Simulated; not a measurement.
**Run report: WSi8, single-point calculation (part 1 of 2)**

System: WSi8 (slab, 9 atoms in the cell).
Method: DFT, PBEsol, dispersion d3bj, plane waves, PAW, spin-polarised.

The structure derives from a Materials Project entry. Figures and captions count atoms from 1; the log counts them from 0 in places.

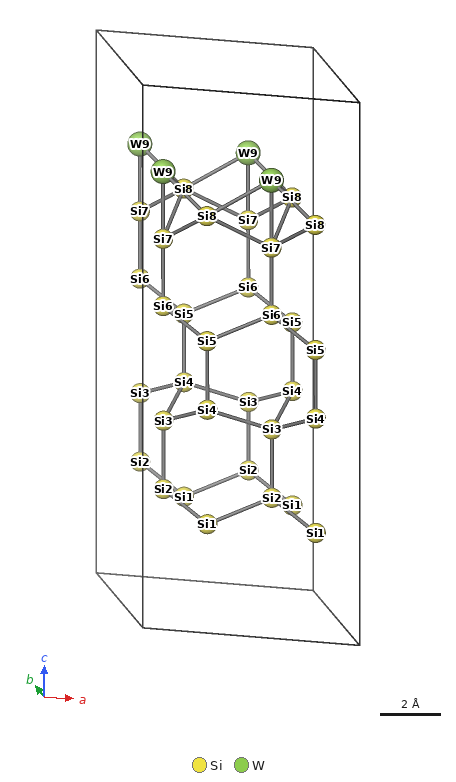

Figure 1. The structure as given in the input (ball-and-stick view of the 2 × 2 repeat of the cell, with the vacuum cut short, seen slightly off an axis; atoms are numbered from 1 in the order of the input). An atom can appear more than once, as a periodic image. Near neighbours in the periodic cell (some may lie outside the picture): Si has 3 Si at 2.35 Å; Si has 4 Si at 2.32 to 2.37 Å; Si has 4 Si at 2.32 to 2.52 Å and 1 W at 2.33 Å; Si has 3 Si at 2.51 to 2.52 Å and 3 W at 2.48 Å; W has 4 Si at 2.33 to 2.48 Å.

## Key numbers

```json
{"quantity": "outcome", "value": "converged"}
{"quantity": "electrons treated", "value": "46"}
{"quantity": "free energy", "value": "−15225.1611 eV"}
{"quantity": "Fermi energy", "value": "1.441 eV"}
{"quantity": "gap on the k-point mesh", "value": "none (metallic)"}
{"quantity": "net moment of the cell", "value": "−0.92 μB"}
{"quantity": "integrated absolute moment", "value": "0.95 μB"}
{"quantity": "largest force (length of the vector)", "value": "0.505 eV/Å"}
{"quantity": "hardware", "value": "2 threads of Intel Xeon (Granite Rapids), 32 GiB of memory available, shared host"}
{"quantity": "wall time", "value": "30 s (CPU time 59 s)"}
{"quantity": "peak memory", "value": "0.93 GiB"}
```

## Remarks

Settings chosen away from the usual ones: hamiltonian.dispersion set to d3bj; scf.mixing.algorithm set to msr1; scf.mixing.beta set to 0.2; scf.lower_state_search set to standard. Spin–orbit coupling is left out, which matters for W.

## Input file
```yaml
crystal:
  lattice:
    - [3.8248883574, 0.0, 0.0]
    - [-1.9124441787, 3.3124504841, 0.0]
    - [0.0, 0.0, 29.2832821523]
  atoms:
    - { symbol: Si, position: [0.6666666667, 0.3333333333, 0.2902680087] }
    - { symbol: Si, position: [0.3333333333, 0.6666666667, 0.3174791265] }
    - { symbol: Si, position: [0.3333333333, 0.6666666667, 0.3982528453] }
    - { symbol: Si, position: [0.6666666667, 0.3333333333, 0.4254639631] }
    - { symbol: Si, position: [0.664963052, 0.335036948, 0.506362324] }
    - { symbol: Si, position: [0.3315422062, 0.6684577938, 0.5335083379] }
    - { symbol: Si, position: [0.329885731, 0.670114269, 0.6128611677] }
    - { symbol: Si, position: [0.6634501698, 0.3365498302, 0.6539820093] }
    - { symbol: W, position: [0.3302182557, -0.3302182557, 0.6923481301], spin: 4.0 }
basis:
  ecutwfc: 420
kpoints:
  mp_grid: { grid: [9, 9, 1] }
hamiltonian:
  xc: pbesol
  dispersion: d3bj
scf:
  occupations: { method: gaussian, width: 0.05 }
  mixing: { algorithm: msr1, beta: 0.2 }
  lower_state_search: standard
output:
  forces: true
  eigenvalues: true
magnetization:
  spin_polarized: true
efield:
  axis: 3
  dipole_correction: true
  ramp_width: 0.04
```

Run as:
```bash
dft run input.yaml --threads 2 --pin off --max-ram 5120MiB --backend cpu --events-out ev --progress --plain --runs-dir out
```

## Output
```
Engine: dft, x86_64-unknown-linux-gnu
Pseudopotentials: kind: paw
Pseudopotential: Si, paw, valence charge 4, recommended cutoff 420 eV (normal), Si.paw
Pseudopotential: W, paw, valence charge 14, recommended cutoff 420 eV (normal), W.paw
Functional definition: PBEsol
  exchange = pbesol_x
  correlation = pbesol_c
Crystal: 9 atoms, lattice volume = 371.012 Å³
Basis set: ecut = 420 eV, 7249 PW (Γ), exchange–correlation on 54×54×400 points (8 copies of the dense FFT grid, shifted against one another)
Bands: 34, of which v1, the nominal top of the filled ones, is band 23 counted from 1 (22 counted from 0)
Symmetry: 2 space group operations
k-points: 25 of 81 (time reversal used)
Non-local potential: Si, projectors of the file, l = 0: 2, l = 1: 2, l = 2: 2
Non-local potential: W, projectors of the file, l = 0: 3, l = 1: 2, l = 2: 2, l = 3: 1
PAW form: soft (Blöchl's): semilocal exchange-correlation on the pseudo side does not see the compensation charge
PAW frozen core: Si, regenerated for the run's functional, and the local potential with it (the file was generated under x = pbe(κ = 0.804, μ = 0.2195149727645171), c = pbe(β = 0.06672455060314922))
PAW frozen core: W, regenerated for the run's functional, and the local potential with it (the file was generated under x = pbe(κ = 0.804, μ = 0.2195149727645171), c = pbe(β = 0.06672455060314922))
PAW one-centre angular grid: Si, 110 points (default); XC on 64 Gauss nodes
PAW one-centre angular grid: W, 590 points (default); XC on 64 Gauss nodes
Initial density: superposition of atomic densities (neutral atoms: chi_scale 0, normalization atom)
Starting moments: Σ|m| = 4 μB on 1 of 9 sites
Initial wavefunctions: pseudopotential atomic-orbital guess
Functional: x = pbesol(κ = 0.804, μ = 0.12345679012345678), c = pbesol(β = 0.046)
```
